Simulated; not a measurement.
# YSn3(100) (Pm-3m bulk, slab 10 Å thick): simulated STM, part 2 of 2

Aim: relax YSn3(100) (Pm-3m bulk, slab 10 Å thick), then simulate its STM images at several biases.

DFT PBE, scalar-relativistic, plane waves, PAW. The steps go on from the part before.

### Step 3. Densities by energy window

The windows are in eV from the zero of bias; a denser mesh resolves them.

Input file input.yaml:

```yaml
crystal:
  lattice:
    - [4.666, 0.0, 0.0]
    - [0.0, 4.666, 0.0]
    - [0.0, 0.0, 27.331999745]
  atoms:
    - { symbol: "Y", position: [0.0, 0.0, 0.3292843584] }
    - { symbol: Sn, position: [0.5, 0.5, 0.3292843584] }
    - { symbol: Sn, position: [0.0, 0.5, 0.4146421792] }
    - { symbol: Sn, position: [0.5, 0.0, 0.4146421792] }
    - { symbol: "Y", position: [0.0, 0.0, 0.5016961939] }
    - { symbol: Sn, position: [0.5, 0.5, 0.5013589143] }
    - { symbol: Sn, position: [0.0, 0.5, 0.5878291591] }
    - { symbol: Sn, position: [0.5, 0.0, 0.5878291591] }
    - { symbol: "Y", position: [0.0, 0.0, 0.6658378683] }
    - { symbol: Sn, position: [0.5, 0.5, 0.6791988401] }
basis:
  ecutwfc: 420.0
  fft_grid_basis: typed
kpoints:
  mp_grid: { grid: [13, 13, 1] }
hamiltonian:
  xc: pbe
  pseudopotentials: { kind: paw }
scf:
  occupations: { method: gaussian, width: 0.1 }
output:
  forces: true
  eigenvalues: true
  band_densities:
    - { e_range: [-2.0, -1.0] }
    - { e_range: [-1.0, -0.5] }
    - { e_range: [-0.5, -0.25] }
    - { e_range: [-0.25, 0.0] }
    - { e_range: [0.0, 0.25] }
    - { e_range: [0.25, 0.5] }
    - { e_range: [0.5, 1.0] }
    - { e_range: [1.0, 1.5] }
  band_residual_tolerance: 1.0e-05
  write_potential: true
  elf: true
  write_density: true
  volumetric_format: npy
efield:
  axis: 3
  dipole_correction: true
  ramp_width: 0.04
checkpoint:
  read: start.run
  write: ck
  compress: false
  write_wavefunctions: false
  write_every: 100000
```

Started as:

```
dft run input.yaml --threads 2 --pin off --max-ram 4423MiB --backend cpu --events-out ev --progress --plain --runs-dir out
```

Output:

```text
Warning: RAYON_NUM_THREADS=2 ignored (pool sized by the plan → 2); use --threads N
[... 9 set-up lines as earlier in the session ...]
Crystal: 10 atoms, lattice volume = 595.060 Å³
Basis set: ecut = 420 eV, 11619 PW (Γ), exchange–correlation on 64×64×384 points (8 copies of the dense FFT grid, shifted against one another)
Bands: 79, of which v1, the nominal top of the filled ones, is band 66 counted from 1 (65 counted from 0)
[... 1 set-up line as earlier in the session ...]
Space group: P4mm (ITA 99), of the structure as read, at distance tolerance 8.4e-5 Å
k-points: 28 of 169
[... 5 set-up lines as earlier in the session ...]
Initial density: read from a saved state, or passed on in memory by an earlier SCF of this step, an earlier step, the calling program or the single point that the run made first
[... 2 set-up lines as earlier in the session ...]
iter 1 solved again at ethr=3.49e-5 eV; its pass at ethr=3.10e-3 eV (dr2=4.57e-2 eV) is discarded
SCF iter   1: F=—  HF=-53718.498385 eV  |F-HF|=—  |Δ(HF+E_count)|=         —  Δρ=5.60e-4  dr2=3.16e-2  ethr=3.49e-5  p=-0.035 e·Å  D=-1.07e-2 V/Å  ΔV_dip=0.29 eV  dr2_dipole=1.23e-3  V_vac-E_F(+/−)=3.60/3.30 eV  ⟨swp⟩=2.4  Hψ=13202  notcnv=0
efield: sawtooth ramp at fractional position 0.9800 (handed on by an earlier solve), width 0.0400; the density the first Hamiltonian is built on has a dipole p = -0.035 e·Å; the dipole correction subtracts the counter field D = -1.07e-2 V/Å, which shifts the + side's vacuum level by +0.29 eV against the − side's; the planar-averaged density in the ramp window peaks in size at 1.8e-7 e/Å³
preconditioner: auto → LDOS  [metal: Δε(μ)=0.027 eV  Ē_g=18.118 eV  σ=0.100 eV  W_gap=0.15  n_scr=114 (ndim 8)  ℏωp=17.0 eV  f_vac=0.508  D(μ)=6.70/eV (n_scr^D=32)  β→1.0]
SCF iter   2: F=—  HF=-53718.496482 eV  |F-HF|=—  |Δ(HF+E_count)|=   1.90e-3  Δρ=1.65e-4  dr2=2.97e-4  ethr=2.41e-5  p=-0.035 e·Å  D=-1.07e-2 V/Å  ΔV_dip=0.29 eV  dr2_dipole=8.44e-6  V_vac-E_F(+/−)=3.63/3.34 eV  ⟨swp⟩=1.9  Hψ=2314  notcnv=0
SCF iter   3: F=—  HF=-53718.496549 eV  |F-HF|=—  |Δ(HF+E_count)|=   6.62e-5  Δρ=9.71e-5  dr2=1.46e-4  ethr=2.26e-7  p=-0.036 e·Å  D=-1.08e-2 V/Å  ΔV_dip=0.30 eV  dr2_dipole=3.23e-6  V_vac-E_F(+/−)=3.63/3.34 eV  ⟨swp⟩=2.6  Hψ=3927  notcnv=0
SCF iter   4: F=—  HF=-53718.496537 eV  |F-HF|=—  |Δ(HF+E_count)|=   1.18e-5  Δρ=3.14e-5  dr2=1.35e-5  ethr=1.12e-7  p=-0.036 e·Å  D=-1.08e-2 V/Å  ΔV_dip=0.30 eV  dr2_dipole=8.92e-11  V_vac-E_F(+/−)=3.63/3.34 eV  ⟨swp⟩=2.0  Hψ=3701  notcnv=0
SCF iter   5: F=—  HF=-53718.496786 eV  |F-HF|=—  |Δ(HF+E_count)|=   2.49e-4  Δρ=6.38e-6  dr2=5.88e-7  ethr=1.03e-8  p=-0.036 e·Å  D=-1.08e-2 V/Å  ΔV_dip=0.30 eV  dr2_dipole=3.48e-8  V_vac-E_F(+/−)=3.64/3.34 eV  ⟨swp⟩=2.0  Hψ=3716  notcnv=0
SCF iter   6: F=—  HF=-53718.496786 eV  |F-HF|=—  |Δ(HF+E_count)|=   9.88e-8  Δρ=2.45e-6  dr2=1.10e-7  ethr=7.63e-11  p=-0.036 e·Å  D=-1.08e-2 V/Å  ΔV_dip=0.30 eV  dr2_dipole=3.15e-10  V_vac-E_F(+/−)=3.64/3.34 eV  ⟨swp⟩=27.9  Hψ=21586  notcnv=0
SCF iter   7: F=-53718.496786 eV  HF=-53718.496786 eV  |F-HF|=2.21e-9  |Δ(HF+E_count)|=   8.76e-9  Δρ=7.89e-7  dr2=7.57e-9  ethr=7.63e-11  p=-0.036 e·Å  D=-1.08e-2 V/Å  ΔV_dip=0.30 eV  dr2_dipole=1.99e-10  V_vac-E_F(+/−)=3.64/3.34 eV  ⟨swp⟩=16.7  Hψ=17416  notcnv=0
SCF 1 converged in 7 iterations: F = -53718.496786 eV  dr2 = 7.57e-9
NSCF: frozen V_eff on 19 k-points
efield: sawtooth ramp at fractional position 0.9800 (kept from the solve that this one continues, or follows in the run), width 0.0400; the density the first Hamiltonian is built on has a dipole p = -0.036 e·Å; the dipole correction subtracts the counter field D = -1.08e-2 V/Å, which shifts the + side's vacuum level by +0.30 eV against the − side's; the planar-averaged density in the ramp window peaks in size at 1.8e-7 e/Å³
WARN: The output density's exchange-correlation potential varies sharply where the density is thin. Do not read a vacuum level from v_tot or v_xc, or from such a field of the output density. On a cell that repeats whose density bears no net charge and no dipole along the vacuum's axis use v_es (v_loc + v_h of the components); under efield.dipole_correction with no amplitude use v_es + v_field, which holds any external_charges[].barrier, or the levels of the report's work_function block, which leave it out; under a non-zero efield.amplitude the vacuum is tilted and has no level; on a cell that repeats and bears such a dipole with no correction it is tilted too, and efield.dipole_correction with no amplitude gives each side of its ramp a level where efield: is served; in a cell that repeats whose density bears a net charge (total_charge, or a fill off its count) it is curved and has none; of a slab under crystal.periodic whose density bears no net charge use v_es, which has a level on each side, short of where the two are joined; of another it falls or rises all the way out and has none; of a slab beside external_charges read slab_vacuum_level instead, which it has where they leave it neutral. The grid or the basis barely resolves most such structure, and the values can differ between equally converged runs; as a rule a tighter scf.convergence.dr2_threshold does not remove it. Where the density itself ripples (under the LDA too) a higher basis.ecutwfc lessens it. The files hold the spikes' plane waves up to the density's cutoff. Files: v_tot_of_output_density and the like, and their columns of v_z.tsv (output.write_potential); v_xc_of_output_density and the like, and their columns of v_comp_z.tsv (output.write_potential_components). Measured: with its Gaussian average of σ = 0.25 Å subtracted twice, the exchange-correlation potential is over 0.1 eV at 178 of the grid points where the equally averaged density (valence and model cores) is under 1e-3 e/Å³, and 0.232 eV at the most among them, at an averaged density of 1.3e-8 e/Å³. See output.write_potential in the manual, Limitations
SCF converged after 7 iterations
Free energy (F): -53718.496786 eV
Harris-Foulkes:  -53718.496786 eV  (|F-HF|=2.21e-9)
Internal energy: -53718.463263 eV  (E = F + TS)
E sigma→0 (E₀):  -53718.480025 eV
Entropy (-TS):   -0.033523 eV (-3.352 meV/atom)
Fermi energy:    3.308327 eV
Dipole field:    D = -0.010838 V/Å  (p = -0.035641 e·Å, saw-weighted, corrected)
Work function:   Φ+ = 3.6371 eV   Φ− = 3.3409 eV
Levels:          The Fermi level and band energies are counted from a zero that moves with the ramp; work functions are not
--- Per-component energies (eV) ---
  E_band       = -1892.897028
  E_kinetic    = 2221.391134
  E_local      = -116339.242654  (includes V_loc(G=0)·N_el)
  E_nonlocal   = -77.603969
  E_hartree    = 58109.840410
  E_xc         = -3198.432704
  E_vxc        = -1270.423992  (∫ρ·V_xc dr)
  E_paw        = -37430.204583  (= ΣΔE_a)
  E_vpaw       = -2646.752716  (= ΣTr[D̂ρ^β])
  E_aug_tail   = 0.000007  (compensation charges beyond the density's cutoff)
  E_efield     = 0.000193  (sawtooth field / dipole correction)
  E_vefield    = 0.051334  (∫n·V_field dr)
  E_ewald      = 42995.788905
  E_smearing   = -0.033523  (= −TS)
  E_closure    = 0.000000  (closes the sum)
  Σ components = -53718.496786   (vs F -53718.496786, Δ=0.00e0)
--- Forces (eV/Å), atoms counted from 1 ---
  atom   1  Y      0.00000000     0.00000000     0.86317371
  atom   2  Sn    -0.00000000     0.00000000    -0.65419750
  atom   3  Sn    -0.00000000     0.00000000    -0.13870660
  atom   4  Sn    -0.00000000     0.00000000    -0.13870660
  atom   5  Y     -0.00000000     0.00000000     0.04318628
  atom   6  Sn    -0.00000000     0.00000000     0.01630361
  atom   7  Sn     0.00000000     0.00000000    -0.00253159
  atom   8  Sn     0.00000000     0.00000000    -0.00253159
  atom   9  Y      0.00000000     0.00000000    -0.05849876
  atom  10  Sn    -0.00000000     0.00000000     0.07254803
  max |Σ_I F_I| component: 3.90e-5 eV/Å
--- Band table (eV; the first three rows and the last of 28) ---
  k-point 0: bands = ["-40.3206", "-39.9845", "-39.9708", "-20.4297", "-20.2325", "-20.2325", "-20.1114", "-20.0126", "-19.9816", "-19.9816", "-19.9385", "-19.9385", "-18.3481", "-18.3058", "-18.2916", "-18.2722", "-18.2722", "-18.2438", "-18.2163", "-18.1948", "-18.1948", "-18.1830", "-18.1659", "-18.1659", "-18.1540", "-18.1344", "-18.1251", "-18.1101", "-18.1059", "-18.1059", "-18.0733", "-18.0715", "-18.0701", "-18.0478", "-18.0478", "-18.0156", "-18.0076", "-17.8509", "-17.8110", "-17.8110", "-17.8069", "-17.7766", "-17.7651", "-17.7651", "-17.7475", "-17.7098", "-17.6821", "-7.2950", "-6.6345", "-4.7958", "-3.6527", "-2.4617", "-1.7455", "-1.4044", "0.3582", "0.3582", "0.5173", "0.5173", "0.8372", "1.7158", "1.8261", "2.8632", "2.9355", "3.3250", "3.3250", "3.6790", "3.6790", "3.8056", "4.0177", "4.0177", "4.6568", "4.7338", "4.7338", "4.7862", "4.8068", "4.9364", "5.1804", "5.3861", "5.5802"]
  k-point 1: bands = ["-40.3206", "-39.9845", "-39.9707", "-20.4297", "-20.2341", "-20.2331", "-20.1113", "-20.0130", "-19.9832", "-19.9824", "-19.9399", "-19.9390", "-18.3443", "-18.3037", "-18.2879", "-18.2715", "-18.2703", "-18.2416", "-18.2149", "-18.1948", "-18.1944", "-18.1843", "-18.1665", "-18.1664", "-18.1526", "-18.1349", "-18.1261", "-18.1096", "-18.1065", "-18.1064", "-18.0778", "-18.0738", "-18.0687", "-18.0478", "-18.0478", "-18.0196", "-18.0084", "-17.8505", "-17.8115", "-17.8109", "-17.8065", "-17.7755", "-17.7654", "-17.7651", "-17.7471", "-17.7088", "-17.6818", "-7.2523", "-6.5951", "-4.7569", "-3.6240", "-2.4713", "-1.9390", "-1.6423", "0.3840", "0.4643", "0.5542", "0.6041", "0.9202", "1.5588", "1.9588", "2.6623", "2.9969", "3.1449", "3.1705", "3.4975", "3.6292", "3.7748", "3.8113", "4.1037", "4.6845", "4.7149", "4.8647", "4.9480", "5.0590", "5.1633", "5.2866", "5.4382", "5.4744"]
  k-point 2: bands = ["-40.3205", "-39.9844", "-39.9706", "-20.4297", "-20.2383", "-20.2347", "-20.1110", "-20.0140", "-19.9877", "-19.9847", "-19.9438", "-19.9405", "-18.3332", "-18.2974", "-18.2771", "-18.2694", "-18.2650", "-18.2354", "-18.2111", "-18.1945", "-18.1933", "-18.1882", "-18.1682", "-18.1678", "-18.1487", "-18.1369", "-18.1293", "-18.1088", "-18.1080", "-18.1070", "-18.0905", "-18.0799", "-18.0649", "-18.0485", "-18.0483", "-18.0305", "-18.0107", "-17.8495", "-17.8130", "-17.8108", "-17.8055", "-17.7726", "-17.7663", "-17.7651", "-17.7462", "-17.7060", "-17.6809", "-7.1250", "-6.4774", "-4.6436", "-3.5433", "-2.6891", "-2.1855", "-2.1707", "0.4575", "0.6634", "0.6654", "0.7097", "1.0815", "1.1971", "2.1329", "2.2713", "2.8632", "3.0503", "3.1503", "3.1709", "3.3887", "3.3909", "3.8577", "4.4109", "4.6512", "4.7312", "5.0193", "5.1446", "5.1922", "5.2277", "5.4962", "5.6590", "5.8504"]
  k-point 27: bands = ["-40.3196", "-39.9834", "-39.9696", "-20.4287", "-20.2502", "-20.2497", "-20.1096", "-20.0179", "-20.0007", "-20.0000", "-19.9544", "-19.9540", "-18.2821", "-18.2793", "-18.2637", "-18.2257", "-18.2230", "-18.2150", "-18.2123", "-18.2108", "-18.2045", "-18.1994", "-18.1632", "-18.1620", "-18.1528", "-18.1425", "-18.1421", "-18.1396", "-18.1331", "-18.1149", "-18.0996", "-18.0901", "-18.0884", "-18.0631", "-18.0352", "-18.0335", "-18.0136", "-17.8507", "-17.8201", "-17.8201", "-17.8054", "-17.7760", "-17.7699", "-17.7699", "-17.7369", "-17.7090", "-17.6731", "-4.7867", "-4.2186", "-4.1559", "-4.0582", "-3.9819", "-3.7104", "-3.4998", "-1.2323", "-0.7883", "-0.6963", "0.0339", "0.0748", "0.9413", "0.9700", "0.9837", "2.5673", "2.5864", "2.9181", "3.0896", "3.6463", "4.3073", "4.8487", "5.0903", "5.2125", "5.2401", "5.2956", "5.3064", "5.4826", "5.5845", "5.6097", "5.8151", "6.3658"]
--- Band densities, each state counted as filled ---
  window                                       electrons  max residual (eV)  cut levels
  e_range: [-2, -1]                             5.325444             3.4e-9           0
  e_range: [-1, -0.5]                           3.218935             3.5e-9           0
  e_range: [-0.5, -0.25]                        1.254438             3.4e-9           0
  e_range: [-0.25, 0]                           1.514793             4.6e-9           0
  e_range: [0, 0.25]                            1.727811             2.3e-6           0
  e_range: [0.25, 0.5]                          1.502959             3.3e-6           0
  e_range: [0.5, 1]                             3.337278             3.5e-6           0
  e_range: [1, 1.5]                             4.130178             3.4e-6           0
```

Wall time 5.6 min (2 threads of Arm Neoverse N1, shared host); peak memory 1.6 GiB.

This gives work function 3.64 eV (top face), 3.34 eV (bottom face); dipole along +c -0.036 e·Å per cell.

band_densities.tsv:

```
# window	n_electrons	max_residual_ev	n_cut_levels
# fermi_ev = 3.308327
# range_zeros_ev = 3.308327
# range_zeros_ev: from where a range's energies are measured, in spin up and in spin down where the run solves two channels
e_range_-2_-1	5.325444	3.364e-9	0
e_range_-1_-0.5	3.218935	3.515e-9	0
e_range_-0.5_-0.25	1.254438	3.419e-9	0
e_range_-0.25_0	1.514793	4.648e-9	0
e_range_0_0.25	1.727811	2.333e-6	0
e_range_0.25_0.5	1.502959	3.313e-6	0
e_range_0.5_1	3.337278	3.492e-6	0
e_range_1_1.5	4.130178	3.393e-6	0
```

### Step 4. Tersoff–Hamann images

Images follow the Tersoff–Hamann model: the current is the local density of the sample's states between the Fermi level and the bias, at the tip's centre.

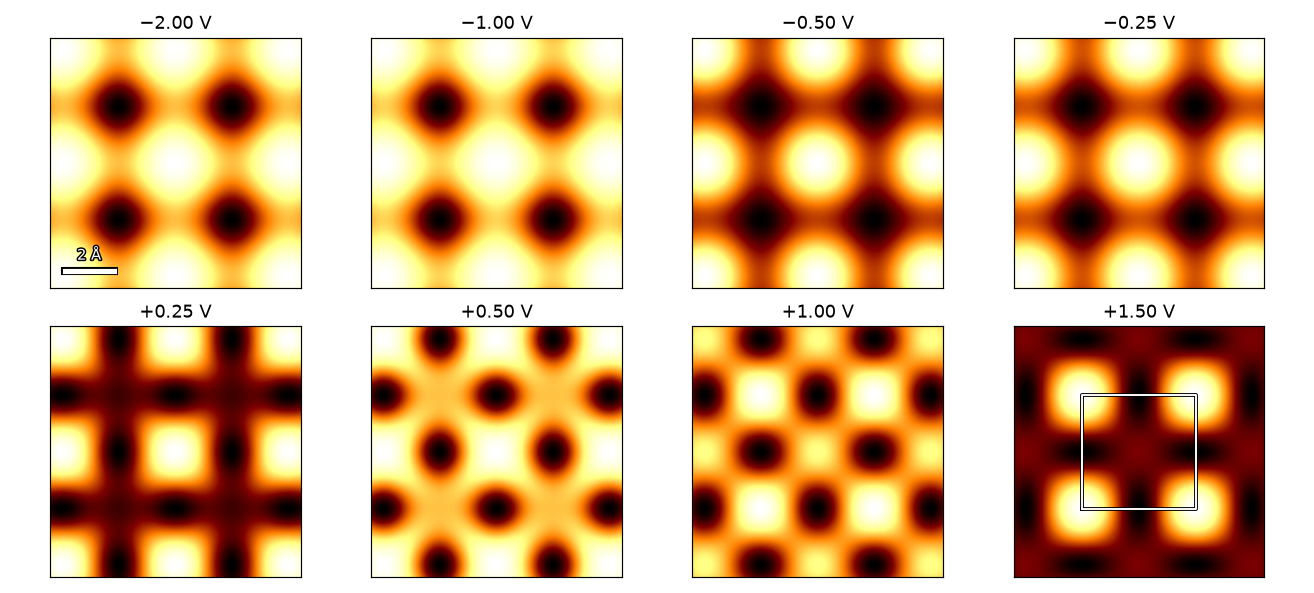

Constant-current images of YSn3(100) (Pm-3m bulk, slab 10 Å thick) at 8 sample biases, each on its own colour scale; the last shows the surface cell.

How do the images change with bias?

```
   bias  set point (e/Å³)  corrugation                              brightest over
−2.00 V        2.6 × 10⁻⁴        27 pm                                top Sn atoms
−1.00 V        2.0 × 10⁻⁴        26 pm                                top Sn atoms
−0.50 V        1.4 × 10⁻⁴        21 pm                                top Sn atoms
−0.25 V        7.8 × 10⁻⁵        18 pm                                top Sn atoms
+0.25 V        6.7 × 10⁻⁵        10 pm                                top Sn atoms
+0.50 V        1.6 × 10⁻⁴         6 pm                                top Sn atoms
+1.00 V        3.9 × 10⁻⁴        11 pm  Y atoms about 0.4 Å below slab's top atoms
+1.50 V        8.6 × 10⁻⁴        23 pm  Y atoms about 0.4 Å below slab's top atoms
```

The slab has states at the Fermi level, though not all of them need reach the top face. Its work function (top face) is 3.64 eV.

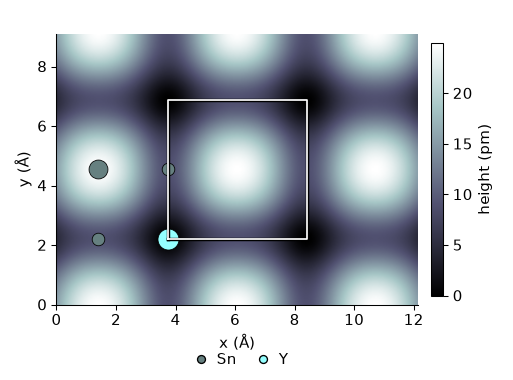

Constant-current image at a set point of 2.0 × 10⁻⁴ e/Å³, bias −0.25 V (filled states); exposed atoms are drawn over one corner and one cell is outlined.

The brightest spots lie over the top Sn atoms; the darkest points are over the Y atoms about 0.4 Å below the slab's top atoms. The corrugation is 25 pm at a mean tip height of 3.0 Å.

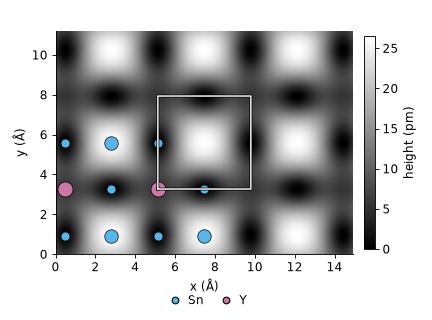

Constant-current image at a set point of 4.4 × 10⁻⁴ e/Å³, bias +0.25 V (empty states); exposed atoms are drawn over one corner and one cell is outlined.

The brightest spots lie over the top Sn atoms; the darkest points are over the Sn atoms about 2.5 Å below the slab's top atoms. The corrugation is 27 pm at a mean tip height of 2.5 Å.

### Step 5. Decay, spin and depth

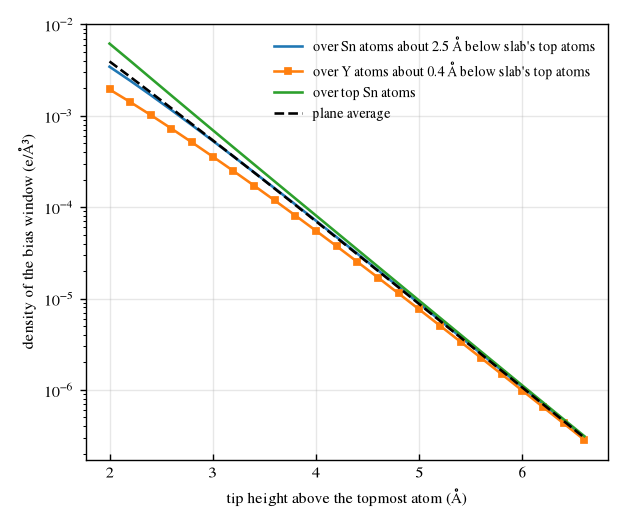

Approach curves over YSn3(100) (Pm-3m bulk, slab 10 Å thick) at a sample bias of −1.00 V.

How fast does the current decay, and what apparent barrier height does that imply?

Near 4 Å the plane average falls as exp(−2.07 z/Å), a factor of 7.9 per ångström, which gives an apparent barrier of 4.1 eV (0.952 eV Å² times the slope squared). The vacuum level lies 3.64 eV above zero bias.

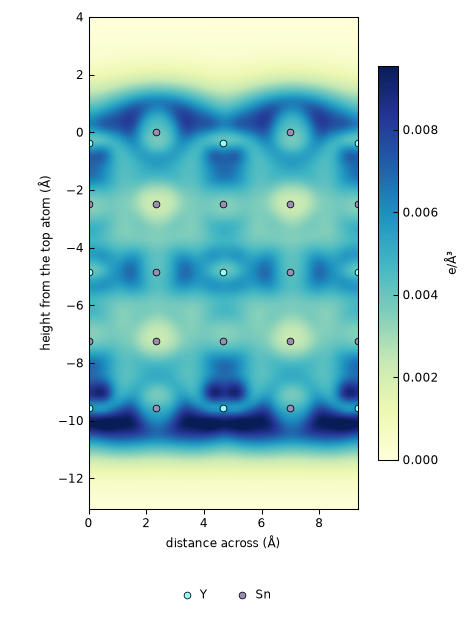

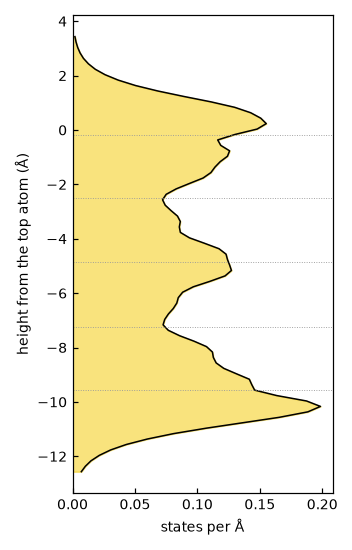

Density of all states between −0.25 and 0.00 eV from the Fermi level in YSn3(100) (Pm-3m bulk, slab 10 Å thick): side view, averaged along the second cell vector, and its sum over planes (dotted lines mark the atomic planes).

The density is that of the smooth PAW orbitals, smoothed near the nuclei.

Where in the slab do these states sit?

The window holds 1.5 states per cell. Shares by plane, top to bottom: YSn 26 %, Sn2 13 %, YSn 18 %, Sn2 13 %, YSn 30 %. The states spread through the slab.

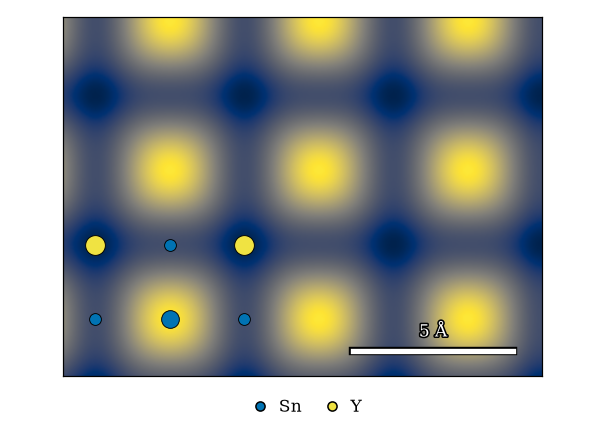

Map of the apparent barrier height, 0.952 eV Å² × (d ln I/dz)², 3.8 Å above YSn3(100) (Pm-3m bulk, slab 10 Å thick) at −0.25 V; lighter colours are higher.

Where is the apparent barrier highest and lowest, and over what range?

It is highest, 4.1 eV, over the top Sn atoms, and lowest, 3.4 eV, over the Y atoms about 0.4 Å below the slab's top atoms. The vacuum level lies 3.64 eV above zero bias.

### Step 6. What came out

What follows sums up all 2 parts.

| quantity | value |
| --- | --- |
| work function, top face | 3.64 eV |
| gap of the slab on its mesh | none (metal) |
| corrugation at −0.25 V, tip 3.0 Å up | 25 pm |
| corrugation at +0.25 V, tip 2.5 Å up | 27 pm |

**Reading.** At −0.25 V the brightest spots lie over the top Sn atoms; the darkest points are over the Y atoms about 0.4 Å below the slab's top atoms. At +0.25 V the brightest spots lie over the top Sn atoms; the darkest points are over the Sn atoms about 2.5 Å below the slab's top atoms. A real tip's own states and forces would change the contrast.
